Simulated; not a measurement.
# ²⁹Si MAS spectrum of paramagnetic LiFeSiO₄ at two spinning rates

LiFeSiO₄, orthorhombic, space group Imma (No. 74). Its Fe ions each carry a spin of 5/2, and some of their spin density reaches the other nuclei. That density was computed with PBEsol (U = 4 eV on Fe), relaxed atoms and all moments parallel, and scaled down to the polarisation that a field gives above the ordering temperature, as S(S + 1)/(T − θ), with θ set to zero, which leaves the size of the shifts rough. The spread of the sidebands comes from the dipole fields of the ions. The spectra are drawn for 4.7 T (39.8 MHz) and 320 K, with lines of a set width; real ones are often much broader and then run together.

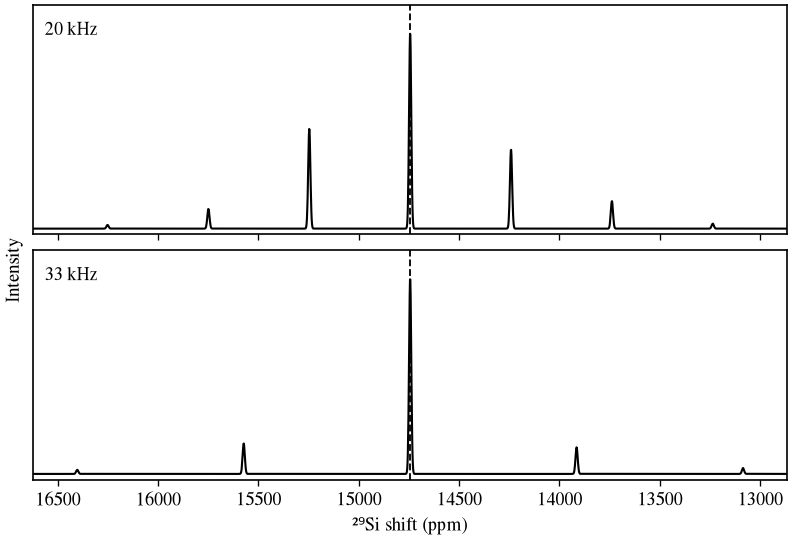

The isotropic line stands at 14744 ppm (dashed) in both spectra. All others are sidebands, 503 ppm apart at 20 kHz and 829 ppm at 33 kHz, so they move when the rate changes and give themselves away. Faster spinning also leaves fewer of them. Orbital shifts and those from an anisotropic g aren't included. The run says nothing on whether this crystal structure is the stable one.

Run time: 12 s on 4 threads of Intel Xeon Platinum 8488C (Sapphire Rapids), shared host (SCF and fields at the nuclei, PBEsol+U, spin-polarised, LiFeSiO4, 14 atoms, k-mesh 5×5×5, cutoff 420 eV).
